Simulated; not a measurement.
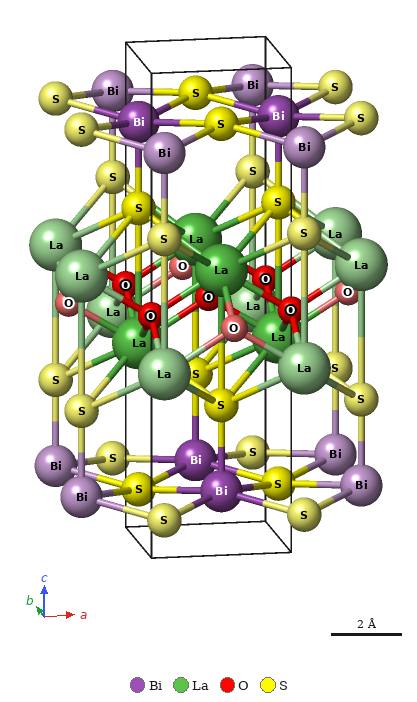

Figure 1. The structure as given in the input (ball-and-stick view of the cell of the calculation, seen slightly off an axis; neighbours outside the cell are drawn fainter). An atom can appear more than once, as a periodic image.

# LaBiS2O: geometry relaxation (part 1 of 2)

LaBiS2O (10 atoms in the cell), computed with DFT PBE+U, scalar-relativistic, plane waves, PAW, Ueff = 7 eV on O p, no spin polarisation.

The structure derives from a Materials Project entry.

**What the program printed**
```
Bi: projections on atomic orbitals take those of the free atom [Xe 4f14] 5d10 6s2 6p3, of charge +0.00 (hamiltonian.pseudopotentials.projection_atoms); the dataset's partial waves leave at most 4.7e-5 of an orbital's norm unspanned inside its sphere
La: projections on atomic orbitals take those of the free atom [Kr 4d10] 4f0 5s2 5p6 5d1 6s2, of charge +0.00 (hamiltonian.pseudopotentials.projection_atoms); the dataset's partial waves leave at most 1.9e-5 of an orbital's norm unspanned inside its sphere
O: projections on atomic orbitals take those of the free atom [He] 2s2 2p4, of charge +0.00 (hamiltonian.pseudopotentials.projection_atoms); the dataset's partial waves leave at most 1.9e-8 of an orbital's norm unspanned inside its sphere
S: projections on atomic orbitals take those of the free atom [Ne] 3s2 3p4, of charge +0.00 (hamiltonian.pseudopotentials.projection_atoms); the dataset's partial waves leave at most 1.6e-7 of an orbital's norm unspanned inside its sphere
Engine: dft, aarch64-unknown-linux-gnu
Pseudopotentials: kind: paw
Pseudopotential: Bi, paw, valence charge 15, recommended cutoff 420 eV (normal), Bi.paw
Pseudopotential: La, paw, valence charge 11, recommended cutoff 420 eV (normal), La.paw
Pseudopotential: O, paw, valence charge 6, recommended cutoff 420 eV (normal), O.paw
Pseudopotential: S, paw, valence charge 6, recommended cutoff 420 eV (normal), S.paw
Functional definition: PBE
  parameter kappa = 0.804
  parameter beta = 0.06672455060314922
  exchange = pbe_x(kappa = kappa, mu = beta*pi^2/3)
  correlation = pbe_c(beta = beta)
Crystal: 10 atoms, lattice volume = 235.440 Å³
Basis set: ecut = 420 eV, 4615 PW (Γ), exchange–correlation on 60×60×192 points (8 copies of the dense FFT grid, shifted against one another)
Bands: 54, of which v1, the nominal top of the filled ones, is band 44 counted from 1 (43 counted from 0)
Symmetry: 16 space group operations
Space group: P4/nmm (ITA 129), of the structure as read, at distance tolerance 6.2e-5 Å
k-points: 20 of 72
Non-local potential: Bi, projectors of the file, l = 0: 2, l = 1: 2, l = 2: 2, l = 3: 2
Non-local potential: La, projectors of the file, l = 0: 3, l = 1: 2, l = 2: 2, l = 3: 3
Non-local potential: O, projectors of the file, l = 0: 2, l = 1: 2, l = 2: 1
Non-local potential: S, projectors of the file, l = 0: 2, l = 1: 2, l = 2: 2
PAW form: soft (Blöchl's): semilocal exchange-correlation on the pseudo side does not see the compensation charge
PAW one-centre angular grid: Bi, 590 points (default); XC on 64 Gauss nodes
PAW one-centre angular grid: La, 590 points (default); XC on 64 Gauss nodes
PAW one-centre angular grid: O, 110 points (default); XC on 64 Gauss nodes
PAW one-centre angular grid: S, 110 points (default); XC on 64 Gauss nodes
Initial density: superposition of atomic densities (chi_scale 0.1, normalization cell, long waves of neutral atoms under a Hubbard term (reshape's long-wave potential 0.42 eV rms, cloud 3.12 Å wide))
Initial wavefunctions: pseudopotential atomic-orbital guess
Functional: x = pbe(κ = 0.804, μ = 0.2195149727645171), c = pbe(β = 0.06672455060314922)
SCF iter   1: F=—  HF=-42044.531188 eV  |F-HF|=—  |Δ(HF+E_count)|=         —  Δρ=3.40e-2  dr2=1.97e1  ethr=3.10e-3  ⟨swp⟩=4.9  Hψ=4010  notcnv=0
preconditioner: auto → Resta (q_TF=auto, 2.316 Å⁻¹)  ε∞=4.3  [insulator: Δε(μ)=0.102 eV  Ē_g=12.118 eV  σ=0.020 eV  W_gap=0.70  n_scr=50 (ndim 8)  ℏωp=22.2 eV  f_vac=0.000  D(μ)=5.05/eV (n_scr^D=28)  ε∞_Penn≈4.3]
SCF iter   2: F=—  HF=-42042.755610 eV  |F-HF|=—  |Δ(HF+E_count)|=    1.78e0  Δρ=1.98e-2  dr2=1.32e0  ethr=3.10e-3  ⟨swp⟩=9.7  Hψ=4207  notcnv=0  defer=98
SCF iter   3: F=—  HF=-42042.844116 eV  |F-HF|=—  |Δ(HF+E_count)|=   8.85e-2  Δρ=9.73e-3  dr2=2.38e-1  ethr=1.50e-3  ⟨swp⟩=4.8  Hψ=1903  notcnv=0  defer=112
SCF iter   4: F=—  HF=-42042.881080 eV  |F-HF|=—  |Δ(HF+E_count)|=   3.70e-2  Δρ=3.22e-3  dr2=3.93e-2  ethr=2.71e-4  ⟨swp⟩=5.8  Hψ=1746  notcnv=0  defer=124
SCF iter   5: F=—  HF=-42042.884532 eV  |F-HF|=—  |Δ(HF+E_count)|=   3.45e-3  Δρ=2.14e-3  dr2=8.62e-3  ethr=4.47e-5  ⟨swp⟩=5.4  Hψ=2069  notcnv=0  defer=119
SCF iter   6: F=—  HF=-42042.885131 eV  |F-HF|=—  |Δ(HF+E_count)|=   5.99e-4  Δρ=4.88e-4  dr2=7.20e-4  ethr=9.79e-6  ⟨swp⟩=2.5  Hψ=2008  notcnv=0  defer=113
SCF iter   7: F=—  HF=-42042.885655 eV  |F-HF|=—  |Δ(HF+E_count)|=   5.23e-4  Δρ=1.45e-4  dr2=9.62e-5  ethr=8.18e-7  ⟨swp⟩=2.0  Hψ=1708  notcnv=0  defer=113
SCF iter   8: F=—  HF=-42042.885983 eV  |F-HF|=—  |Δ(HF+E_count)|=   3.29e-4  Δρ=5.83e-5  dr2=1.08e-5  ethr=1.09e-7  ⟨swp⟩=2.0  Hψ=1393  notcnv=0  defer=113
SCF iter   9: F=—  HF=-42042.885989 eV  |F-HF|=—  |Δ(HF+E_count)|=   5.95e-6  Δρ=1.54e-5  dr2=8.53e-7  ethr=1.23e-8  ⟨swp⟩=2.0  Hψ=1494  notcnv=0  defer=113
SCF iter  10: F=-42042.885990 eV  HF=-42042.885989 eV  |F-HF|=4.58e-8  |Δ(HF+E_count)|=   3.25e-7  Δρ=3.99e-6  dr2=5.46e-8  ethr=1.14e-10  ⟨swp⟩=28.8  Hψ=13334  notcnv=0
SCF 1 converged in 10 iterations: F = -42042.885990 eV  dr2 = 5.46e-8
  greatest PAW one-centre occupation: 0.990 electrons in one spin orbital (limit 2), on the Bi atom at site 1 (counted from 0), in its partial waves of l = 2
relax step   1: F+E_penalty+E_count = -42042.88598950 eV  Δ(F+E_penalty+E_count) = +0.000e0 eV  max|allowed force component| = 2.375e-1 eV/Å  Δτ_max = 0.0000 Å  P = +0.392 GPa  Ω = 235.440 Å³  (10 SCF iters, dr2 threshold 1.00e-7 eV, accepted)
Crystal: 10 atoms, lattice volume = 238.525 Å³
Basis set: ecut = 420 eV, 4673 PW (Γ), exchange–correlation on 60×60×192 points (8 copies of the dense FFT grid, shifted against one another)
Initial density: handed on by an earlier stage of this run
Initial wavefunctions: those handed on with the density
iter 1 solved again at ethr=1.36e-4 eV; its pass at ethr=3.10e-3 eV (dr2=1.20e-1 eV) is discarded
SCF iter   1: F=—  HF=-42042.870401 eV  |F-HF|=—  |Δ(HF+E_count)|=         —  Δρ=4.68e-3  dr2=1.20e-1  ethr=1.36e-4  ⟨swp⟩=3.6  Hψ=6218  notcnv=0  defer=2
preconditioner: auto → Resta (q_TF=auto, 2.311 Å⁻¹)  ε∞=4.5  [insulator: Δε(μ)=0.916 eV  Ē_g=10.315 eV  σ=0.020 eV  W_gap=1.00  n_scr=50 (ndim 8)  ℏωp=19.2 eV  f_vac=0.005  D(μ)=0.00/eV (n_scr^D=0)  ε∞_Penn≈4.5]
SCF iter   2: F=—  HF=-42042.854329 eV  |F-HF|=—  |Δ(HF+E_count)|=   1.61e-2  Δρ=2.09e-3  dr2=1.09e-2  ethr=1.36e-4  ⟨swp⟩=5.5  Hψ=2054  notcnv=0  defer=23
SCF iter   3: F=—  HF=-42042.853485 eV  |F-HF|=—  |Δ(HF+E_count)|=   8.44e-4  Δρ=1.02e-3  dr2=2.36e-3  ethr=1.24e-5  ⟨swp⟩=3.3  Hψ=1701  notcnv=0  defer=98
SCF iter   4: F=—  HF=-42042.853547 eV  |F-HF|=—  |Δ(HF+E_count)|=   6.23e-5  Δρ=3.24e-4  dr2=2.37e-4  ethr=2.68e-6  ⟨swp⟩=2.5  Hψ=1379  notcnv=0  defer=98
SCF iter   5: F=—  HF=-42042.853866 eV  |F-HF|=—  |Δ(HF+E_count)|=   3.19e-4  Δρ=1.22e-4  dr2=4.30e-5  ethr=2.69e-7  ⟨swp⟩=2.0  Hψ=1912  notcnv=0  defer=98
SCF iter   6: F=—  HF=-42042.853867 eV  |F-HF|=—  |Δ(HF+E_count)|=   1.25e-7  Δρ=4.36e-5  dr2=4.23e-6  ethr=4.89e-8  ⟨swp⟩=2.0  Hψ=1622  notcnv=0  defer=98
SCF iter   7: F=-42042.853871 eV  HF=-42042.853871 eV  |F-HF|=1.05e-7  |Δ(HF+E_count)|=   4.07e-6  Δρ=1.08e-5  dr2=3.91e-7  ethr=1.14e-9  ⟨swp⟩=21.6  Hψ=11641  notcnv=0
SCF 2 converged in 7 iterations: F = -42042.853871 eV  dr2 = 3.91e-7
  Residual-converged pass: ⟨swp⟩=1.0  Hψ=1160  notcnv=0  max |occ|·‖R‖ = 7.0e-9 eV (tolerance 1.0e-8 eV)  dr2=3.91e-7  dr2_onsite=2.55e-8  max |Δocc| = 1.4e-243
relax step   2: F+E_penalty+E_count = -42042.85387073 eV  Δ(F+E_penalty+E_count) = +3.212e-2 eV  max|allowed force component| = 4.225e-1 eV/Å  Δτ_max = 0.1018 Å  P = -0.807 GPa  Ω = 238.525 Å³  energy of the carried Pulay correction = -2.052e-3 eV  (7 SCF iters, dr2 threshold 1.00e-6 eV, rejected (line search))
Crystal: 10 atoms, lattice volume = 236.230 Å³
Basis set: ecut = 420 eV, 4631 PW (Γ), exchange–correlation on 60×60×192 points (8 copies of the dense FFT grid, shifted against one another)
iter 1 solved again at ethr=7.86e-5 eV; its pass at ethr=3.10e-3 eV (dr2=6.92e-2 eV) is discarded
SCF iter   1: F=—  HF=-42042.904123 eV  |F-HF|=—  |Δ(HF+E_count)|=         —  Δρ=3.66e-3  dr2=7.18e-2  ethr=7.86e-5  ⟨swp⟩=3.3  Hψ=5806  notcnv=0  defer=8
preconditioner: auto → Resta (q_TF=auto, 2.314 Å⁻¹)  ε∞=4.5  [insulator: Δε(μ)=0.940 eV  Ē_g=10.355 eV  σ=0.020 eV  W_gap=1.00  n_scr=50 (ndim 8)  ℏωp=19.3 eV  f_vac=0.007  D(μ)=0.00/eV (n_scr^D=0)  ε∞_Penn≈4.5]
SCF iter   2: F=—  HF=-42042.894523 eV  |F-HF|=—  |Δ(HF+E_count)|=   9.60e-3  Δρ=1.69e-3  dr2=7.15e-3  ethr=7.86e-5  ⟨swp⟩=5.9  Hψ=1901  notcnv=0  defer=7
SCF iter   3: F=—  HF=-42042.893858 eV  |F-HF|=—  |Δ(HF+E_count)|=   6.64e-4  Δρ=8.51e-4  dr2=1.70e-3  ethr=8.12e-6  ⟨swp⟩=3.7  Hψ=1751  notcnv=0  defer=35
SCF iter   4: F=—  HF=-42042.893815 eV  |F-HF|=—  |Δ(HF+E_count)|=   4.30e-5  Δρ=2.68e-4  dr2=1.73e-4  ethr=1.93e-6  ⟨swp⟩=2.4  Hψ=2012  notcnv=0  defer=35
SCF iter   5: F=—  HF=-42042.893845 eV  |F-HF|=—  |Δ(HF+E_count)|=   2.97e-5  Δρ=1.02e-4  dr2=3.08e-5  ethr=1.97e-7  ⟨swp⟩=2.0  Hψ=1681  notcnv=0  defer=34
SCF iter   6: F=—  HF=-42042.893851 eV  |F-HF|=—  |Δ(HF+E_count)|=   6.11e-6  Δρ=3.96e-5  dr2=3.37e-6  ethr=3.50e-8  ⟨swp⟩=2.0  Hψ=1586  notcnv=0  defer=34
SCF iter   7: F=—  HF=-42042.894126 eV  |F-HF|=—  |Δ(HF+E_count)|=   2.75e-4  Δρ=7.37e-6  dr2=1.79e-7  ethr=3.82e-9  ⟨swp⟩=2.0  Hψ=1877  notcnv=0  defer=34
SCF iter   8: F=—  HF=-42042.894126 eV  |F-HF|=—  |Δ(HF+E_count)|=   1.52e-7  Δρ=2.37e-6  dr2=1.69e-8  ethr=2.04e-10  ⟨swp⟩=2.0  Hψ=1631  notcnv=0  defer=34
SCF iter   9: F=—  HF=-42042.894126 eV  |F-HF|=—  |Δ(HF+E_count)|=   2.07e-8  Δρ=5.92e-7  dr2=1.12e-9  ethr=1.92e-11  ⟨swp⟩=2.0  Hψ=1920  notcnv=0  defer=34
SCF iter  10: F=-42042.894126 eV  HF=-42042.894126 eV  |F-HF|=5.82e-11  |Δ(HF+E_count)|=  9.68e-10  Δρ=1.54e-7  dr2=7.83e-11  ethr=1.00e-12  ⟨swp⟩=12.2  Hψ=7986  notcnv=0
SCF 3 converged in 10 iterations: F = -42042.894126 eV  dr2 = 7.83e-11
relax step   3: F+E_penalty+E_count = -42042.89412641 eV  Δ(F+E_penalty+E_count) = -8.137e-3 eV  max|allowed force component| = 5.441e-2 eV/Å  Δτ_max = 0.0495 Å  P = +0.046 GPa  Ω = 236.230 Å³  energy of the carried Pulay correction = -5.282e-4 eV  (10 SCF iters, accepted)
Crystal: 10 atoms, lattice volume = 236.824 Å³
iter 1 solved again at ethr=2.20e-6 eV; its pass at ethr=3.10e-3 eV (dr2=1.93e-3 eV) is discarded
SCF iter   1: F=—  HF=-42042.894392 eV  |F-HF|=—  |Δ(HF+E_count)|=         —  Δρ=7.30e-4  dr2=1.91e-3  ethr=2.20e-6  ⟨swp⟩=3.9  Hψ=5467  notcnv=0  defer=2
preconditioner: auto → Resta (q_TF=auto, 2.313 Å⁻¹)  ε∞=4.5  [insulator: Δε(μ)=0.928 eV  Ē_g=10.363 eV  σ=0.020 eV  W_gap=1.00  n_scr=50 (ndim 8)  ℏωp=19.3 eV  f_vac=0.006  D(μ)=0.00/eV (n_scr^D=0)  ε∞_Penn≈4.5]
SCF iter   2: F=—  HF=-42042.894134 eV  |F-HF|=—  |Δ(HF+E_count)|=   2.58e-4  Δρ=3.84e-4  dr2=3.60e-4  ethr=2.17e-6  ⟨swp⟩=2.9  Hψ=1342  notcnv=0  defer=3
SCF iter   3: F=—  HF=-42042.894092 eV  |F-HF|=—  |Δ(HF+E_count)|=   4.20e-5  Δρ=1.51e-4  dr2=8.61e-5  ethr=4.09e-7  ⟨swp⟩=2.6  Hψ=1689  notcnv=0  defer=2
SCF iter   4: F=—  HF=-42042.894357 eV  |F-HF|=—  |Δ(HF+E_count)|=   2.64e-4  Δρ=3.42e-5  dr2=5.35e-6  ethr=9.78e-8  ⟨swp⟩=2.1  Hψ=1524  notcnv=0  defer=1
SCF iter   5: F=—  HF=-42042.894358 eV  |F-HF|=—  |Δ(HF+E_count)|=   1.19e-6  Δρ=1.69e-5  dr2=6.98e-7  ethr=6.08e-9  ⟨swp⟩=2.1  Hψ=1743  notcnv=0  defer=1
SCF iter   6: F=—  HF=-42042.894358 eV  |F-HF|=—  |Δ(HF+E_count)|=   4.01e-7  Δρ=1.16e-5  dr2=3.34e-7  ethr=2.10e-10  ⟨swp⟩=16.5  Hψ=10071  notcnv=0
SCF iter   7: F=-42042.894358 eV  HF=-42042.894358 eV  |F-HF|=8.75e-9  |Δ(HF+E_count)|=   1.09e-8  Δρ=1.98e-6  dr2=9.13e-9  ethr=2.10e-10  ⟨swp⟩=9.3  Hψ=7577  notcnv=0
SCF 4 converged in 7 iterations: F = -42042.894358 eV  dr2 = 9.13e-9
relax step   4: F+E_penalty+E_count = -42042.89435826 eV  Δ(F+E_penalty+E_count) = -2.319e-4 eV  max|allowed force component| = 3.612e-2 eV/Å  Δτ_max = 0.0163 Å  P = -0.062 GPa  Ω = 236.824 Å³  energy of the carried Pulay correction = -9.237e-4 eV  (7 SCF iters, dr2 threshold 1.85e-7 eV, accepted)
Crystal: 10 atoms, lattice volume = 236.246 Å³
iter 1 solved again at ethr=1.20e-6 eV; its pass at ethr=3.10e-3 eV (dr2=1.05e-3 eV) is discarded
SCF iter   1: F=—  HF=-42042.895004 eV  |F-HF|=—  |Δ(HF+E_count)|=         —  Δρ=2.71e-4  dr2=1.06e-3  ethr=1.20e-6  ⟨swp⟩=2.5  Hψ=5500  notcnv=0
preconditioner: auto → Resta (q_TF=auto, 2.314 Å⁻¹)  ε∞=4.5  [insulator: Δε(μ)=0.928 eV  Ē_g=10.363 eV  σ=0.020 eV  W_gap=1.00  n_scr=50 (ndim 8)  ℏωp=19.3 eV  f_vac=0.006  D(μ)=0.00/eV (n_scr^D=0)  ε∞_Penn≈4.5]
SCF iter   2: F=—  HF=-42042.894871 eV  |F-HF|=—  |Δ(HF+E_count)|=   1.33e-4  Δρ=1.56e-4  dr2=7.53e-5  ethr=1.20e-6  ⟨swp⟩=2.9  Hψ=1339  notcnv=0  defer=2
SCF iter   3: F=—  HF=-42042.895133 eV  |F-HF|=—  |Δ(HF+E_count)|=   2.62e-4  Δρ=7.80e-5  dr2=2.33e-5  ethr=8.56e-8  ⟨swp⟩=2.2  Hψ=1978  notcnv=0  defer=1
SCF iter   4: F=—  HF=-42042.895131 eV  |F-HF|=—  |Δ(HF+E_count)|=   2.16e-6  Δρ=1.68e-5  dr2=1.20e-6  ethr=2.65e-8  ⟨swp⟩=2.4  Hψ=1743  notcnv=0
SCF iter   5: F=—  HF=-42042.895131 eV  |F-HF|=—  |Δ(HF+E_count)|=   3.47e-7  Δρ=5.38e-6  dr2=8.22e-8  ethr=1.36e-9  ⟨swp⟩=2.0  Hψ=1469  notcnv=0
SCF iter   6: F=-42042.895131 eV  HF=-42042.895131 eV  |F-HF|=2.52e-8  |Δ(HF+E_count)|=   5.69e-8  Δρ=4.54e-6  dr2=4.04e-8  ethr=9.26e-11  ⟨swp⟩=15.3  Hψ=9323  notcnv=0
SCF 5 converged in 6 iterations: F = -42042.895131 eV  dr2 = 4.04e-8
relax step   5: F+E_penalty+E_count = -42042.89513111 eV  Δ(F+E_penalty+E_count) = -7.728e-4 eV  max|allowed force component| = 9.611e-3 eV/Å  Δτ_max = 0.0041 Å  P = +0.012 GPa  Ω = 236.246 Å³  energy of the carried Pulay correction = -5.386e-4 eV  (6 SCF iters, dr2 threshold 8.15e-8 eV, accepted)
Crystal: 10 atoms, lattice volume = 236.314 Å³
iter 1 solved again at ethr=5.00e-8 eV; its pass at ethr=3.10e-3 eV (dr2=4.40e-5 eV) is discarded
SCF iter   1: F=—  HF=-42042.894857 eV  |F-HF|=—  |Δ(HF+E_count)|=         —  Δρ=7.14e-5  dr2=4.50e-5  ethr=5.00e-8  ⟨swp⟩=2.2  Hψ=4842  notcnv=0
SCF iter   2: F=—  HF=-42042.894845 eV  |F-HF|=—  |Δ(HF+E_count)|=   1.20e-5  Δρ=4.82e-5  dr2=4.61e-6  ethr=5.00e-8  ⟨swp⟩=2.0  Hψ=1191  notcnv=0
SCF iter   3: F=—  HF=-42042.895104 eV  |F-HF|=—  |Δ(HF+E_count)|=   2.59e-4  Δρ=2.43e-5  dr2=1.48e-6  ethr=5.24e-9  ⟨swp⟩=2.1  Hψ=1487  notcnv=0
SCF iter   4: F=—  HF=-42042.895104 eV  |F-HF|=—  |Δ(HF+E_count)|=   5.55e-9  Δρ=6.50e-6  dr2=9.96e-8  ethr=1.68e-9  ⟨swp⟩=2.0  Hψ=1677  notcnv=0
SCF iter   5: F=—  HF=-42042.895104 eV  |F-HF|=—  |Δ(HF+E_count)|=   3.02e-9  Δρ=2.91e-6  dr2=1.76e-8  ethr=1.13e-10  ⟨swp⟩=2.0  Hψ=1773  notcnv=0
SCF iter   6: F=-42042.895104 eV  HF=-42042.895104 eV  |F-HF|=1.19e-9  |Δ(HF+E_count)|=   3.45e-9  Δρ=6.10e-7  dr2=8.76e-10  ethr=6.56e-12  ⟨swp⟩=11.6  Hψ=8037  notcnv=0
SCF 6 converged in 6 iterations: F = -42042.895104 eV  dr2 = 8.76e-10
relax step   6: F+E_penalty+E_count = -42042.89510391 eV  Δ(F+E_penalty+E_count) = +2.720e-5 eV  max|allowed force component| = 1.410e-3 eV/Å  Δτ_max = 0.0018 Å  P = +0.009 GPa  Ω = 236.314 Å³  energy of the carried Pulay correction = -5.841e-4 eV  (6 SCF iters, dr2 threshold 5.77e-9 eV, accepted)
Initial wavefunctions: pseudopotential atomic-orbital guess (no wavefunctions were taken with the density)
iter 1 solved again at ethr=1.36e-7 eV; its pass at ethr=3.10e-3 eV (dr2=1.20e-4 eV) is discarded
SCF iter   1: F=—  HF=-42042.895329 eV  |F-HF|=—  |Δ(HF+E_count)|=         —  Δρ=3.84e-5  dr2=1.31e-7  ethr=1.36e-7  ⟨swp⟩=4.8  Hψ=8952  notcnv=0
SCF iter   2: F=—  HF=-42042.895627 eV  |F-HF|=—  |Δ(HF+E_count)|=   2.98e-4  Δρ=1.93e-5  dr2=3.92e-8  ethr=1.49e-10  ⟨swp⟩=3.1  Hψ=2332  notcnv=0
SCF iter   3: F=—  HF=-42042.895642 eV  |F-HF|=—  |Δ(HF+E_count)|=   1.45e-5  Δρ=6.07e-6  dr2=5.99e-9  ethr=4.46e-11  ⟨swp⟩=2.0  Hψ=1744  notcnv=0
SCF iter   4: F=—  HF=-42042.895643 eV  |F-HF|=—  |Δ(HF+E_count)|=   1.47e-6  Δρ=2.68e-7  dr2=1.70e-10  ethr=6.81e-12  ⟨swp⟩=2.0  Hψ=1835  notcnv=0
SCF iter   5: F=-42042.895643 eV  HF=-42042.895643 eV  |F-HF|=4.37e-11  |Δ(HF+E_count)|=  1.60e-10  Δρ=9.59e-8  dr2=3.11e-11  ethr=1.00e-12  ⟨swp⟩=11.6  Hψ=6613  notcnv=0
SCF 7 converged in 5 iterations: F = -42042.895643 eV  dr2 = 3.11e-11
relax step   7: F+E_penalty+E_count = -42042.89564313 eV  Δ(F+E_penalty+E_count) = -5.392e-4 eV  max|allowed force component| = 1.401e-3 eV/Å  Δτ_max = 0.0000 Å  P = +0.013 GPa  Ω = 236.314 Å³  stress off target by 1.35e-2 GPa  SCF on the basis re-selected at this cell (its energy is not comparable with the rows above)  (5 SCF iters)
```

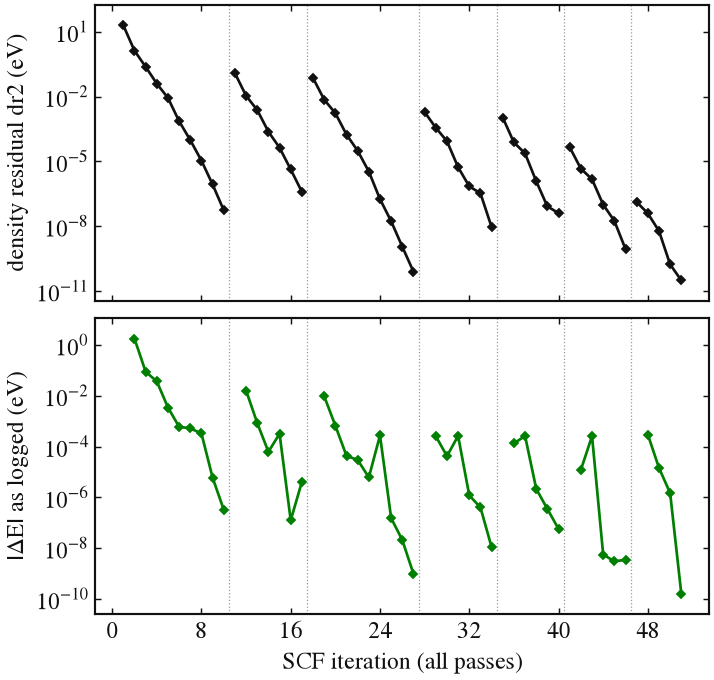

Figure 2. Convergence of the self-consistent field: density residual dr2 and size of the energy change against the SCF iteration. The dotted lines part the SCF passes of the relaxation: geometry steps, rejected trials and re-solves on a re-selected basis. The 7 passes take 5 to 10 iterations each, 51 in all.

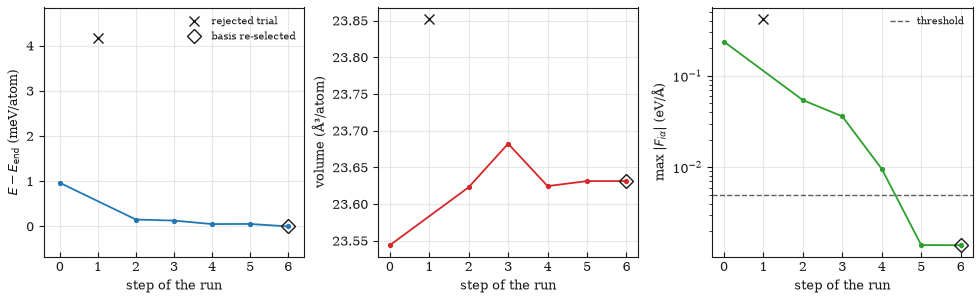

Figure 3. Progress of the relaxation, step by step (the first geometry is step 0 here and step 1 in the log).

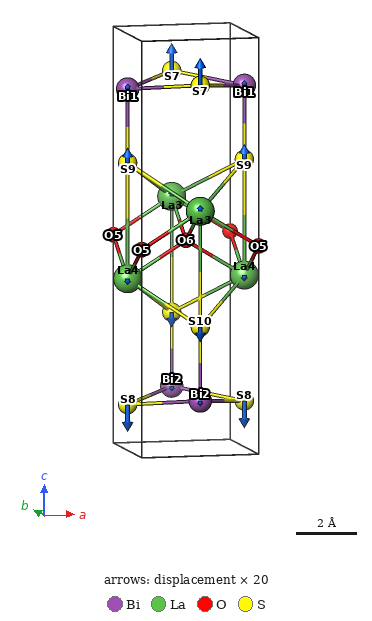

Figure 4. The starting structure with the displacements (without the part carried along by the change of the cell) as blue arrows, magnified 20 times (ball-and-stick view of the cell of the calculation, seen slightly off an axis). The largest moves relative to the cell, 0.047 Å, are those of S7 and S8. By element the largest moves are S 0.047 Å, La 0.011 Å, Bi 0.009 Å. O stays in place. Cell: a = b stay at 4.069 Å, c 14.220 → 14.270 Å (+0.3 %). Volume +0.4 %. Distances before and after: La3–S10 3.952 → 4.004 Å, La3–S9 3.225 → 3.235 Å, Bi1–S9 2.525 → 2.517 Å, La3–O5 2.387 → 2.395 Å. The space group stays P4/nmm (No. 129). Over 5 geometry steps the energy falls by 0.9 meV per atom. Largest force component: 0.24 eV/Å at the start, 0.0014 eV/Å at the end. The pressure goes from 0.39 to 0.01 GPa. The line search rejected the trial step at point 1 (counted from 0) and went back. A last SCF at the same geometry on a re-selected plane-wave basis shifts the energy by −0.1 meV per atom. (Atoms are counted from 1 in the order of the input.)

Time and hardware: the PBE+U cell relaxation behind this (10 atoms in its input) took 29 s (wall time) on 8 threads of Arm Neoverse V1, with a peak memory of 1.3 GiB. The command was `dft run input.yaml --threads 8 --pin off --max-ram 14336MiB --backend cpu --events-out ev --progress --plain --runs-dir out`. The host was shared, and the program was a development build.
